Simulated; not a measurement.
# Energy along a hop: V_Al in AlGaN₂

An Al vacancy in AlGaN₂ (P3m1), in a supercell of 72 atoms with charge −3. A path for an Al atom between two relaxed sites was found by the nudged elastic band method with five images, the highest of which climbs to the saddle (PBEsol). Points are images; the line only guides the eye.

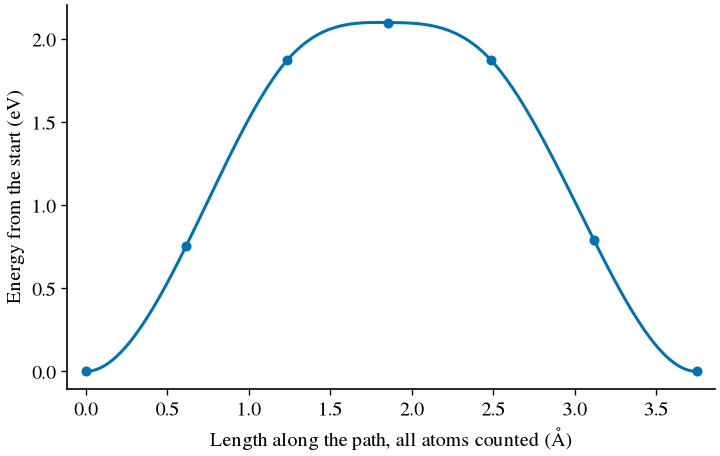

The barrier is 2.10 eV, the same both ways to within 0.01 eV. At the highest image the moving Al atom is 1.77 Å from its nearest neighbour, an N atom, against 1.80 Å at the start. With an assumed attempt frequency of 10¹³ per second, that means practically no hops at 400 K. No image-charge correction is applied; it largely cancels along a path at fixed charge. The host's structure is taken as given; whether AlGaN₂ has it at room conditions isn't tested.

Values given without a source come from calculations.

Measured cost: 14 min on 4 threads of Arm Neoverse V1, shared host (nudged elastic band, PBEsol, Al17Ga18N36, 71 atoms, charge -3, k-mesh 1×1×1, cutoff 420 eV).
